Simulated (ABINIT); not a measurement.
# Si: how lattice vibrations change the gap

Si, cubic, space group Fd3̄m (No. 227); a = 5.427 Å. The shift comes from the electron–phonon self-energy, computed by ABINIT with PBE and summed on 24 × 24 × 24 phonon wavevectors, taken at the Kohn–Sham energies.

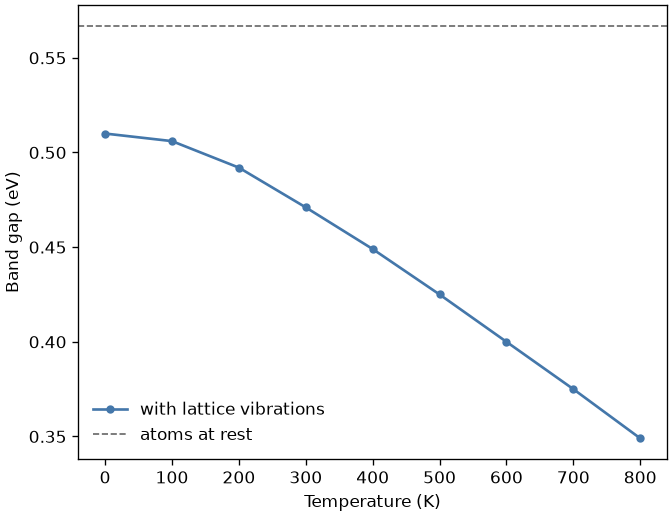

The atoms move even at 0 K, and that alone lowers the gap by 57 meV. At 300 K the shift is −96 meV. Above about 500 K the curve is nearly straight, with a slope of −0.25 meV/K. Thermal expansion is left out, and the gap of the resting crystal, 0.57 eV, is that of PBE, which is too small as a rule.

The crystal structure behind this run, an ordinary form of Si, was measured under non-ambient conditions.

Measured cost of this study's runs, whether or not they are used above (ABINIT, PBE, Si, 2 atoms, cutoff 18 Ha, q-mesh 4×4×4), all on 3 MPI ranks of Intel Xeon at 2.80GHz (Skylake/Cascade Lake), shared host:

| run | k-mesh | dense mesh | wall time |
| --- | --- | --- | --- |
| phonons and first-order potentials by linear response | 8×8×8 | – | 7.1 min |
| electron-phonon self-energy | 24×24×24 | 24×24×24 | 2.2 min |

Each time is that of one step. Some steps read the files of earlier runs, which need not all be listed here.
